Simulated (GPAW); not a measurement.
# Near-edge structure at the O K edge of BaO (P6_3/mmc), part 2 of 3

Aim: the dependence of the O K near-edge features of BaO (P6_3/mmc) on volume.

GPAW 26.7.0; X-ray absorption from dipole matrix elements to empty bands, plane-wave PAW LDA.

So far. Step 2 (The field without a hole): The mesh shows a gap of 2.27 eV, so the hole is first treated in a charged cell, without the excited electron.

## (4) Spectrum with FCH, O atom 3

The holes are 6.6 Å apart. In GPAW the data set carries the hole's charge, so charge=0 means a charged cell and charge=-1 a neutral one. The excited electron is left out and a uniform background balances the charge. After the field has converged, empty bands are computed with the density fixed and the dipole matrix elements are summed.

The absorber has 6 Ba at 2.76 Å (octahedral, site symmetry -3m).

The input, xas.py:

```python
import numpy as np
from ase import Atoms
from ase.parallel import parprint, paropen
from gpaw import GPAW, PW, FermiDirac, Mixer, MixerDif, setup_paths
from gpaw.test import gen
setup_paths.insert(0, '.')
gen('O', name='fch1s', xcname='LDA', corehole=(1, 0, 1), write_xml=True)
from gpaw.mpi import world
world.barrier()

atoms = Atoms('Ba6O6',
    cell=[[0, 6.61406717, 0],
     [-5.72795019, 3.30703359, 0],
     [0, 0, 6.65419919]],
    scaled_positions=[[0.33333333, 0.66666667, 0.75],
     [0.66666667, 0, 0.75],
     [0, 0.33333333, 0.75],
     [0.33333333, 0, 0.25],
     [0.66666667, 0.33333333, 0.25],
     [0, 0.66666667, 0.25],
     [0, 0, 0],
     [0.33333333, 0.33333333, 0],
     [0.66666667, 0.66666667, 0],
     [0, 0, 0.5],
     [0.33333333, 0.33333333, 0.5],
     [0.66666667, 0.66666667, 0.5]],
    pbc=True)
atoms.calc = calc = GPAW(legacy_gpaw=True, mode=PW(500), xc='LDA', setups={6: 'fch1s'},
    kpts={'size': (2, 2, 2), 'gamma': True}, occupations=FermiDirac(0.02),
    charge=0, mixer=Mixer(0.1, 5, 50), maxiter=150,
    convergence={'density': 0.0001}, txt='scf.txt')
energy = atoms.get_potential_energy() + calc.get_reference_energy()
ef = calc.get_fermi_level()
out = dict(energy=energy, fermi=ef, forces=atoms.get_forces().tolist())
parprint(f'all-electron energy {energy:.4f} eV, Fermi level {ef:.4f} eV')
ev = np.array([[calc.get_eigenvalues(k, s) for k in range(len(calc.get_ibz_k_points()))] for s in range(calc.get_number_of_spins())])
out['homo'], out['lumo'], out['counts'] = ev[ev < ef].max(), ev[ev > ef].min(), sorted(set((ev < ef).sum((0, 2)).tolist()))
out['filled'] = (ev[:, 0] < ef).sum(1).tolist()

from ase.units import Ha
from gpaw.xas import dipole_matrix_elements
nb = int(calc.get_number_of_electrons() / 2) + 153
top, nb = nb, nb + 8 + nb // 12
nscf = calc.fixed_density(kpts={'size': (3, 3, 3), 'gamma': True}, nbands=nb,
    convergence={'bands': top, 'eigenstates': 1e-5}, maxiter=60, txt='nscf.txt')
cell = atoms.cell.array
ops = [cell.T @ U.T @ np.linalg.inv(cell.T) for U in nscf.wfs.kd.symmetry.op_scc]
filled = [48]  # bands filled in the ground state, by spin
E = np.arange(-6, 34, 0.1)
fwhm = np.interp(E, [4, 25], [0.9, 3.5])
Y, X, zero, highest = 0, 0, 1e9, 1e9
for spin in range(nscf.get_number_of_spins()):
    wfs = nscf.wfs
    A = dipole_matrix_elements(wfs.setups[6])
    eps = np.zeros((wfs.kd.nibzkpts, nb))
    d = np.zeros((3, A.shape[1], wfs.kd.nibzkpts, nb), complex)
    for kpt in wfs.kpt_u:
        if kpt.s == spin and 6 in kpt.P_ani:
            eps[kpt.k] = kpt.eps_n * Ha
            d[:, :, kpt.k] = (kpt.weight * wfs.nspins / 2) ** 0.5 * np.inner(A, kpt.P_ani[6])
    world.sum(eps)
    world.sum(d)
    T = np.einsum('amkn,bmkn->abkn', d, d.conj()).real
    T = sum(np.einsum('ai,ijkn,bj->abkn', R, T, R) for R in ops) / len(ops)
    empty = np.ones_like(eps, bool) & (np.arange(nb) >= filled[spin])
    zero, highest = min(zero, eps[empty].min()), min(highest, eps[:, top - 1].min())
    lines = [(eps, T, empty)] if spin == 0 else lines + [(eps, T, empty)]
for eps, T, empty in lines:
    f = np.einsum('aakn->akn', T).reshape(3, -1)
    x = eps.ravel() - zero
    w = np.interp(x, E, fwhm) / 2.35482
    g = np.exp(-0.5 * ((E[:, None] - x) / w) ** 2) / (w * (2 * np.pi) ** 0.5)
    Y = Y + (f * empty.ravel()) @ g.T
    X = X + (f * ~empty.ravel()) @ g.T
out.update(E=E.round(2).tolist(), xas=Y.tolist(), xes=X.tolist(), zero=zero, valid=highest - zero, nk=len(eps), nb=nb)
for i in range(0, len(E), 10):
    parprint(f'{E[i]:7.2f}', *(f'{v:10.3e}' for v in Y[:, i]))
import json
with paropen('out.json', 'w') as f:
    json.dump(out, f)
```

Command:

```bash
> OMP_NUM_THREADS=1 mpirun -n 2 gpaw python xas.py
```

Numbers of over 12 decimals in the logs are rounded to 6 here.

What it wrote:

```text
Input parameters:
  convergence: {density: 0.0001}
  kpts: {gamma: True,
         size: (2, 2, 2)}
  maxiter: 150
  mixer: {backend: pulay,
          beta: 0.1,
          method: separate,
          nmaxold: 5,
          weight: 50}
  mode: {ecut: 500.0,
         name: pw}
  occupations: {fixmagmom: False,
                name: fermi-dirac,
                width: 0.02}
  setups: {6: fch1s}

Initialize ...

[... PAW data sets ...]

Reference energy: -1338263.423000  # eV

Spin-paired calculation

[... convergence settings ...]
Symmetries present (total): 2
  [... symmetry matrices ...]

8 k-points: 2 x 2 x 2 Monkhorst-Pack grid + [1/4,1/4,1/4]
8 k-points in the irreducible part of the Brillouin zone
       k-points in crystal coordinates                weights
   0:     0.00000000    0.00000000    0.00000000          1/8
   1:     0.00000000    0.00000000    0.50000000          1/8
   2:     0.00000000    0.50000000    0.00000000          1/8
   3:     0.00000000    0.50000000    0.50000000          1/8
   4:     0.50000000    0.00000000    0.00000000          1/8
   5:     0.50000000    0.00000000    0.50000000          1/8
   6:     0.50000000    0.50000000    0.00000000          1/8
   7:     0.50000000    0.50000000    0.50000000          1/8

Wave functions: Plane wave expansion
  Cutoff energy: 500.000 eV
  Number of coefficients (min, max): 6337, 6420
  Pulay-stress correction: 0.000000 eV/Ang^3 (de/decut=0.000000)
  Using FFTW library
  Wavefunction extrapolation:
    Improved wavefunction reuse through dual PAW basis

Occupation numbers: Fermi-Dirac:
  width: 0.0200  # eV

Eigensolver
   Davidson(niter=2)

Densities:
  Coarse grid: 35*35*35 grid
  Fine grid: 70*70*70 grid
  Total Charge: 1.000000

Density mixing:
  Method: separate
  Backend: pulay
  Linear mixing parameter: 0.1
  old densities: 5
  Width of damping distribution: 1.1
  Damping of long wavelength oscillations: 50

[... Hamiltonian set-up ...]
Number of atoms: 12
Number of atomic orbitals: 54
Number of bands in calculation: 54
Number of valence electrons: 96
Bands to converge: occupied

... initialized

Initializing position-dependent things.

Density initialized from atomic densities
Creating initial wave functions:
  54 bands from LCAO basis set

          Ba       Ba
            O
             Ba
              O
               Ba
            O   O
         Ba       Ba
              O

                O

Atomic positions and initial magnetic moments

Positions:
   0 Ba    -3.818633    4.409378    4.990649    ( 0.0000,  0.0000,  0.0000)
   1 Ba     0.000000    4.409378    4.990649    ( 0.0000,  0.0000,  0.0000)
   2 Ba    -1.909317    1.102345    4.990649    ( 0.0000,  0.0000,  0.0000)
   3 Ba     0.000000    2.204689    1.663550    ( 0.0000,  0.0000,  0.0000)
   4 Ba    -1.909317    5.511723    1.663550    ( 0.0000,  0.0000,  0.0000)
   5 Ba    -3.818633    2.204689    1.663550    ( 0.0000,  0.0000,  0.0000)
   6 O      0.000000    0.000000    0.000000    ( 0.0000,  0.0000,  0.0000)
   7 O     -1.909317    3.307034    0.000000    ( 0.0000,  0.0000,  0.0000)
   8 O     -3.818633    6.614067    0.000000    ( 0.0000,  0.0000,  0.0000)
   9 O      0.000000    0.000000    3.327100    ( 0.0000,  0.0000,  0.0000)
  10 O     -1.909317    3.307034    3.327100    ( 0.0000,  0.0000,  0.0000)
  11 O     -3.818633    6.614067    3.327100    ( 0.0000,  0.0000,  0.0000)

Unit cell:
           periodic     x           y           z      points  spacing
  1. axis:    yes    0.000000    6.614067    0.000000    35     0.1637
  2. axis:    yes   -5.727950    3.307034    0.000000    35     0.1637
  3. axis:    yes    0.000000    0.000000    6.654199    35     0.1901

  Lengths:   6.614067   6.614067   6.654199
  Angles:   90.000000  90.000000  60.000000

Effective grid spacing dv^(1/3) = 0.1805

iter:   1  -126.131261
iter:   2  -115.635225   -0.68  -0.83
iter:   3  -105.685835   -0.53  -0.94
iter:   4  -104.479985   -1.66  -1.22
iter:   5  -104.179629   -1.81  -1.40
iter:   6  -104.654910   -1.20  -1.67
iter:   7  -103.920689   -1.67  -1.61
iter:   8  -103.917204   -2.89  -2.18
iter:   9  -103.916581c  -3.40  -2.28
iter:  10  -103.915588c  -3.36  -2.48
iter:  11  -103.914151c  -4.40  -2.73
iter:  12  -103.914314c  -4.55  -2.79
iter:  13  -103.914427c  -4.49  -2.85
iter:  14  -103.914726c  -4.39  -3.13
iter:  15  -103.914378c  -5.43  -3.10
iter:  16  -103.914276c  -4.91  -3.32
iter:  17  -103.914259c  -5.72  -3.77
iter:  18  -103.914250c  -6.33  -3.79
iter:  19  -103.914257c  -6.46  -4.11c
iter:  20  -103.914248c  -6.31  -4.04c
iter:  21  -103.914248c  -7.98c -4.60c

Converged after 21 iterations.

Dipole moment: (0.000000, 0.000000, 0.000000) |e|*Ang

Energy contributions relative to reference atoms: (reference = -1338263.423000)

Kinetic:        +22.624609
Potential:      -33.762269
External:        +0.000000
XC:             -92.662400
Entropy (-ST):   -0.000000
Local:           -0.114187
SIC:             +0.000000
--------------------------
Free energy:   -103.914248
Extrapolated:  -103.914248

Showing only first 2 kpts
 Kpt  Band  Eigenvalues  Occupancy
  0    46      6.46340    2.00000
  0    47      7.00908    2.00000
  0    48      9.84309    0.00000
  0    49     10.68643    0.00000

  1    46      7.01449    2.00000
  1    47      7.01450    2.00000
  1    48     10.61968    0.00000
[...]
Fermi level: 8.10609

Gap: 2.276 eV
Transition (v -> c):
  (s=0, k=1, n=47, [0.00, 0.00, 0.50]) -> (s=0, k=6, n=48, [0.50, 0.50, 0.00])
Direct/indirect transitions are different
Direct gap: 2.341 eV
Transition at: (s=0, k=6, n=47, [0.50, 0.50, 0.00])

Forces in eV/Ang:
  0 Ba    0.44803    0.25867   -0.52264
  1 Ba   -0.00000   -0.51731   -0.52287
  2 Ba   -0.44801    0.25865   -0.52287
  3 Ba    0.00000    0.51731    0.52287
  4 Ba   -0.44803   -0.25867    0.52264
  5 Ba    0.44801   -0.25865    0.52287
  6 O     0.00000    0.00000    0.00000
  7 O    -0.00007    0.00011    0.00000
  8 O     0.00007   -0.00011   -0.00000
  9 O     0.00000    0.00000    0.00000
 10 O    -0.00007    0.00012    0.00000
 11 O     0.00007   -0.00012   -0.00000
Scalar-relativistic atomic LDA calculation for O (Oxygen, Z=8)
Core hole in 1s state (1s occupation: 1.0)
300 radial gridpoints.
|------------------------------------------------|
|------------------------------------------------|
[... the atom generator's iteration count ...]

Energy contributions:
-------------------------
Kinetic:      +54.046737
XC:            -5.876031
Potential:   -102.458324
-------------------------
Total:        -54.287618

state      eigenvalue         ekin         rmax
-----------------------------------------------
1s^1.0 :   -21.731873    30.611423        0.127
2s^2.0 :    -1.594915     4.066245        0.801
2p^4.0 :    -1.067100     3.825706        0.682
-----------------------------------------------
(units: Bohr and Hartree)

Generating PAW setup
Kinetic energy of the core from tauc = 30.636371
Cutoffs:
rc(s)=1.300
rc(p)=1.130
rc(d)=1.170
rc(vbar)=1.300
rc(comp)=1.260
rc(nct)=1.300

Kinetic energy of the core states: 30.611423
Charge: 1.0
Core electrons: 1.0
Valence electrons: 6.0
Pseudo-core charge: 0.000198
Shape function alpha=6.299
Pseudo-electron charge 5.280306
state    eigenvalue         norm
--------------------------------
2s(2) :    -1.594915     1.065643
*s    :    -0.594915
2p(4) :    -1.067100     0.787205
*p    :    -0.067100
*d    :     0.000000
--------------------------------

Diagonalizing with gridspacing h=0.050

state   all-electron     PAW
-------------------------------
2s:      -1.594915    -1.596334
2p:      -1.067100    -1.073375
*d:                   -0.060686
*f:                   -0.013559
-------------------------------
all-electron energy -1338367.3372 eV, Fermi level 8.1061 eV
[...]
31.00  4.741e-05  4.741e-05  4.272e-05
  32.00  5.020e-05  5.020e-05  4.058e-05
  33.00  5.234e-05  5.230e-05  4.079e-05
```

Wall time 5.5 min (2 MPI ranks of Arm Neoverse V2, shared host); peak memory 0.56 GiB; 11 min of CPU time.

The O K spectrum, O atom 3, full core hole (charged cell) (energy from the lowest empty level; intensity scaled to a mean of 1 over the first 20 eV; polarised curves are means over the symmetry-equivalent atoms):

| E (eV) | isotropic | ε ⊥ c | ε ∥ c |
| --- | --- | --- | --- |
| -2.0 | 0.00 | 0.00 | 0.00 |
| -0.5 | 0.01 | 0.00 | 0.02 |
| 1.0 | 0.70 | 0.55 | 1.02 |
| 2.5 | 1.77 | 2.31 | 0.68 |
| 4.0 | 1.68 | 1.54 | 1.97 |
| 5.5 | 1.26 | 1.01 | 1.75 |
| 7.0 | 0.64 | 0.51 | 0.91 |
| 8.5 | 0.69 | 0.58 | 0.91 |
| 10.0 | 0.91 | 1.00 | 0.74 |
| 11.5 | 0.85 | 0.87 | 0.79 |
| 13.0 | 1.00 | 1.04 | 0.92 |
| 14.5 | 1.01 | 1.02 | 0.98 |
| 16.0 | 0.91 | 0.95 | 0.84 |
| 17.5 | 0.79 | 0.88 | 0.60 |
| 19.0 | 0.75 | 0.78 | 0.68 |
| 20.5 | 1.01 | 0.95 | 1.14 |
| 22.0 | 0.98 | 0.93 | 1.09 |
| 23.5 | 0.78 | 0.79 | 0.77 |
| 25.0 | 0.70 | 0.70 | 0.72 |
| 26.5 | 0.72 | 0.66 | 0.84 |
| 28.0 | 0.78 | 0.69 | 0.95 |
| 29.5 | 0.76 | 0.71 | 0.87 |

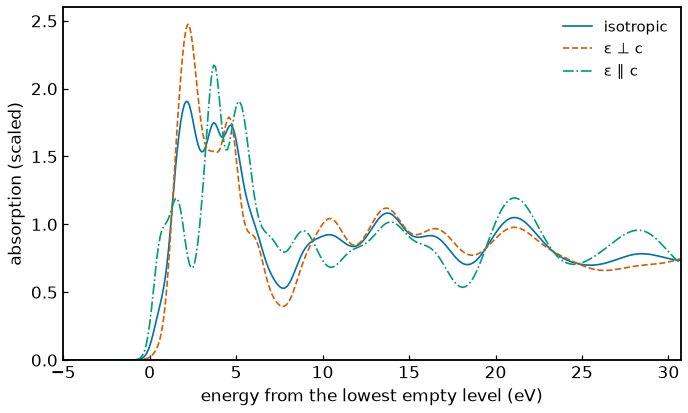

The O K edge, O atom 3, full core hole (charged cell): main maxima at 2.1, 3.7 and 4.7 eV.

Main maxima below 24 eV (height): 2.1 eV (1.91), 3.7 eV (1.75), 4.7 eV (1.73), 10.4 eV (0.92), 13.8 eV (1.08) and 21.1 eV (1.05). A K edge sees empty p states on the absorber.

The hole costs E(hole) − E(ground) = 524.02 eV, and the lowest empty level of the hole cell on the spectrum's mesh lies at 9.55 eV, which puts the zero at 533.57 eV. One term is added: -8.83 eV, since the hole is spin-paired here and a spin-polarised one costs that much less in the free atom (computed apart). The photon energy is then 524.74 eV. The functional and the charged cell's background leave an error in such absolute values: in the free atom LDA prices this hole 4.1 eV below PBE (computed apart), and PBE is itself good to a few eV.

## (5) Reference energy of the supercell

The cell changes for the next run, so it gets a reference energy of its own.

The cell differs from the one that the last finished run ended in (a 6.614 → 6.409 Å, b 6.614 → 6.409 Å, c 6.654 → 6.448 Å).

The input, scf.py:

```python
import numpy as np
from ase import Atoms
from ase.parallel import parprint, paropen
from gpaw import GPAW, PW, FermiDirac, Mixer, MixerDif, setup_paths
from gpaw.test import gen
setup_paths.insert(0, '.')
gen('O', name='nch1s', xcname='LDA', corehole=(1, 0, 0), write_xml=True)
from gpaw.mpi import world
world.barrier()

atoms = Atoms('Ba6O6',
    cell=[[0, 6.40937574, 0],
     [-5.55068221, 3.20468787, 0],
     [0, 0, 6.44826575]],
    scaled_positions=[[0.33333333, 0.66666667, 0.75],
     [0.66666667, 0, 0.75],
     [0, 0.33333333, 0.75],
     [0.33333333, 0, 0.25],
     [0.66666667, 0.33333333, 0.25],
     [0, 0.66666667, 0.25],
     [0, 0, 0],
     [0.33333333, 0.33333333, 0],
     [0.66666667, 0.66666667, 0],
     [0, 0, 0.5],
     [0.33333333, 0.33333333, 0.5],
     [0.66666667, 0.66666667, 0.5]],
    pbc=True)
atoms.calc = calc = GPAW(legacy_gpaw=True, mode=PW(500), xc='LDA', setups={6: 'nch1s'},
    kpts={'size': (2, 2, 2), 'gamma': True}, occupations=FermiDirac(0.02),
    charge=0, mixer=Mixer(0.1, 5, 50), maxiter=150,
    convergence={'density': 0.0001}, txt='scf.txt')
energy = atoms.get_potential_energy() + calc.get_reference_energy()
ef = calc.get_fermi_level()
out = dict(energy=energy, fermi=ef, forces=atoms.get_forces().tolist())
parprint(f'all-electron energy {energy:.4f} eV, Fermi level {ef:.4f} eV')
ev = np.array([[calc.get_eigenvalues(k, s) for k in range(len(calc.get_ibz_k_points()))] for s in range(calc.get_number_of_spins())])
out['homo'], out['lumo'], out['counts'] = ev[ev < ef].max(), ev[ev > ef].min(), sorted(set((ev < ef).sum((0, 2)).tolist()))
out['filled'] = (ev[:, 0] < ef).sum(1).tolist()
import json
with paropen('out.json', 'w') as f:
    json.dump(out, f)
```

Command:

```bash
> OMP_NUM_THREADS=1 mpirun -n 2 gpaw python scf.py
```

What it wrote:

```text
Input parameters:
  convergence: {density: 0.0001}
  kpts: {gamma: True,
         size: (2, 2, 2)}
  maxiter: 150
  mixer: {backend: pulay,
          beta: 0.1,
          method: separate,
          nmaxold: 5,
          weight: 50}
  mode: {ecut: 500.0,
         name: pw}
  occupations: {fixmagmom: False,
                name: fermi-dirac,
                width: 0.02}
  setups: {6: nch1s}

Initialize ...

[...]
2s(2) :    -0.872866     1.079797
*s    :     0.127134
2p(4) :    -0.337925     0.876472
*p    :     0.662075
*d    :     0.000000
--------------------------------

Diagonalizing with gridspacing h=0.050

state   all-electron     PAW
-------------------------------
2s:      -0.872866    -0.873954
2p:      -0.337925    -0.341740
*d:                    0.050276
*f:                    0.077289
-------------------------------
all-electron energy -1338891.6117 eV, Fermi level 8.8131 eV
[key lines of the parts left out:]
Converged after 26 iterations.
Dipole moment: (0.000000, -0.000000, -0.000000) |e|*Ang
Free energy:    -77.521962
Fermi level: 8.81306
```

Wall time 40 s (2 MPI ranks); peak memory 0.28 GiB; 80 s of CPU time.

Reference energy: -1338891.612 eV with the cores included.

## (6) Spectrum with FCH, O atom 3

Shorter bonds are expected to push antibonding states and scattering resonances up, and longer ones down; the cell is scaled to test that.

Changed against the first core-hole run: volume scale from 1 to 0.91.

xas.py: that of step 4 with these lines changed.

```diff
@@ -11,5 +11,5 @@
 atoms = Atoms('Ba6O6',
-    cell=[[0, 6.61406717, 0],
-     [-5.72795019, 3.30703359, 0],
-     [0, 0, 6.65419919]],
+    cell=[[0, 6.40937574, 0],
+     [-5.55068221, 3.20468787, 0],
+     [0, 0, 6.44826575]],
     scaled_positions=[[0.33333333, 0.66666667, 0.75],
@@ -41,3 +41,3 @@
 from gpaw.xas import dipole_matrix_elements
-nb = int(calc.get_number_of_electrons() / 2) + 153
+nb = int(calc.get_number_of_electrons() / 2) + 139
 top, nb = nb, nb + 8 + nb // 12
```

Command:

```bash
> OMP_NUM_THREADS=1 mpirun -n 2 gpaw python xas.py
```

What it wrote:

```text
Input parameters:
  convergence: {density: 0.0001}
  kpts: {gamma: True,
         size: (2, 2, 2)}
  maxiter: 150
  mixer: {backend: pulay,
          beta: 0.1,
          method: separate,
          nmaxold: 5,
          weight: 50}
  mode: {ecut: 500.0,
         name: pw}
  occupations: {fixmagmom: False,
                name: fermi-dirac,
                width: 0.02}
  setups: {6: fch1s}

Initialize ...

[...]
*p    :    -0.067100
*d    :     0.000000
--------------------------------

Diagonalizing with gridspacing h=0.050

state   all-electron     PAW
-------------------------------
2s:      -1.594915    -1.596334
2p:      -1.067100    -1.073375
*d:                   -0.060686
*f:                   -0.013559
-------------------------------
all-electron energy -1338368.6171 eV, Fermi level 9.1640 eV
[...]
32.00  4.548e-05  4.546e-05  4.979e-05
  33.00  4.700e-05  4.692e-05  4.106e-05
[key lines of the parts left out:]
Converged after 22 iterations.
Dipole moment: (0.000000, -0.000000, -0.000000) |e|*Ang
Free energy:   -105.194139
Fermi level: 9.16397
```

Run time: 3 min. Hardware: 2 MPI ranks; peak memory 0.48 GiB; 6 min of CPU time.

| E (eV) | first run | this run |
| --- | --- | --- |
| -2.0 | 0.00 | 0.00 |
| -1.0 | 0.00 | 0.00 |
| 0.0 | 0.10 | 0.09 |
| 1.0 | 0.70 | 0.44 |
| 2.0 | 1.88 | 1.71 |
| 3.0 | 1.53 | 1.59 |
| 4.0 | 1.68 | 1.66 |
| 5.0 | 1.62 | 1.64 |
| 6.0 | 1.03 | 1.22 |
| 7.0 | 0.64 | 0.88 |
| 8.0 | 0.55 | 0.56 |
| 9.0 | 0.82 | 0.57 |
| 10.0 | 0.91 | 0.89 |
| 11.0 | 0.89 | 0.96 |
| 12.0 | 0.84 | 0.89 |
| 13.0 | 1.00 | 0.85 |
| 14.0 | 1.07 | 1.06 |
| 15.0 | 0.93 | 1.16 |
| 16.0 | 0.91 | 0.97 |
| 17.0 | 0.86 | 0.89 |
| 18.0 | 0.72 | 0.84 |
| 19.0 | 0.75 | 0.71 |
| 20.0 | 0.93 | 0.69 |
| 21.0 | 1.05 | 0.84 |
| 22.0 | 0.98 | 1.00 |
| 23.0 | 0.84 | 1.03 |
| 24.0 | 0.74 | 0.91 |
| 25.0 | 0.70 | 0.78 |
| 26.0 | 0.70 | 0.71 |
| 27.0 | 0.74 | 0.70 |
| 28.0 | 0.78 | 0.71 |

Against the first run the r.m.s. difference is 16 %. A shift of +0.4 eV leaves 9 %. The highest intensity below 16 eV goes from 2.1 eV (1.91) to 2.4 eV (2.01).

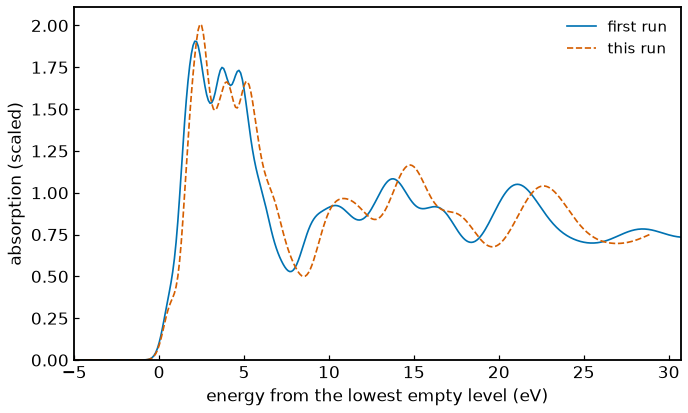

The effect of the change (volume scale from 1 to 0.91).

The photon energy of the zero moves by +0.05 eV.

## (7) Reference energy of the supercell

The cell changes for the next run, so it gets a reference energy of its own.

The cell differs from the one that the last finished run ended in (a 6.409 → 6.680 Å, b 6.409 → 6.680 Å, c 6.448 → 6.720 Å).

scf.py: that of step 5 with these lines changed.

```diff
@@ -11,5 +11,5 @@
 atoms = Atoms('Ba6O6',
-    cell=[[0, 6.40937574, 0],
-     [-5.55068221, 3.20468787, 0],
-     [0, 0, 6.44826575]],
+    cell=[[0, 6.67955724, 0],
+     [-5.78466626, 3.33977862, 0],
+     [0, 0, 6.72008664]],
     scaled_positions=[[0.33333333, 0.66666667, 0.75],
```

Command:

```bash
> OMP_NUM_THREADS=1 mpirun -n 2 gpaw python scf.py
```

What it wrote:

```text
Input parameters:
  convergence: {density: 0.0001}
  kpts: {gamma: True,
         size: (2, 2, 2)}
  maxiter: 150
  mixer: {backend: pulay,
          beta: 0.1,
          method: separate,
          nmaxold: 5,
          weight: 50}
  mode: {ecut: 500.0,
         name: pw}
  occupations: {fixmagmom: False,
                name: fermi-dirac,
                width: 0.02}
  setups: {6: nch1s}

Initialize ...

[...]
2s(2) :    -0.872866     1.079797
*s    :     0.127134
2p(4) :    -0.337925     0.876472
*p    :     0.662075
*d    :     0.000000
--------------------------------

Diagonalizing with gridspacing h=0.050

state   all-electron     PAW
-------------------------------
2s:      -0.872866    -0.873954
2p:      -0.337925    -0.341740
*d:                    0.050276
*f:                    0.077289
-------------------------------
all-electron energy -1338891.1050 eV, Fermi level 7.7133 eV
[key lines of the parts left out:]
Converged after 19 iterations.
Dipole moment: (0.000000, -0.000000, -0.000000) |e|*Ang
Free energy:    -77.015309
Fermi level: 7.71326
```

Run time: 31 s. Hardware: 2 MPI ranks; peak memory 0.29 GiB.

Reference energy: -1338891.105 eV with the cores included.

(Part 2 of 3 ends here.)

[Banner, clock and machine lines of the logs are left out without a mark of their own.]

[Logs are printed without paths, hosts, clocks, repeated set-up lines and the standing remarks that a program may print on its own settings, such as how far it seeks lower states.]

[Hosts, paths, dates, database ids (printed as entryN), source tags and the programs' standing remarks are cut or masked in the printed files.]

[Lists of maxima count a maximum above −3 eV only where it reaches 4 % of the highest in the window and stands out from its surroundings by 2 % of it (1.5 % where it reaches 55 %); shoulders and weaker maxima are passed over, and of the rest the first, up to two pre-edge ones and the few strongest are named.]
